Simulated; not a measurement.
# 1T-TiSe₂ monolayer: X-ray emission and the states behind it

1T-TiSe₂ monolayer, a = 3.536 Å in the plane. An LDA calculation by the program (a plane-wave cutoff of 420 eV and 18 × 18 × 1 k-points). Each emission line was made from the density of states around the emitting atom, broadened by 0.8 eV (Gaussian, full width), by the core hole's lifetime and by 0.08 eV more for each eV of depth, for the lifetime of the hole that is left in the band, without transition matrix elements; energies count from the Fermi level, not from the core level.

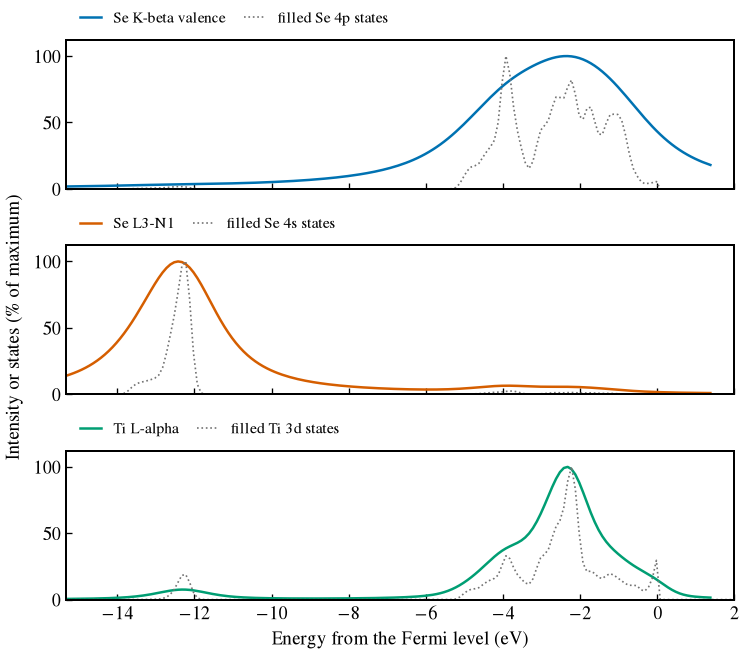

Maxima of at least 15 % of a line's height: Se K-beta valence at −2.4 eV; Se L3-N1 at −12.4 eV; Ti L-alpha at −2.4 eV. Each line shows only some of the states around its own atom: Se K-beta valence the p states of Se; Se L3-N1 the s states of Se; Ti L-alpha the d states of Ti.

By the usual oxidation states every shell is full or empty here, so LDA may have closed a gap that the real material has. The real material distorts into a charge-density wave below some temperature, which this small cell can't hold.

The run (SCF, bands and DOS, LDA, TiSe2, 3 atoms, k-mesh 18×18×1, cutoff 420 eV) took 5.7 s on 4 threads of Arm Neoverse V2, shared host.
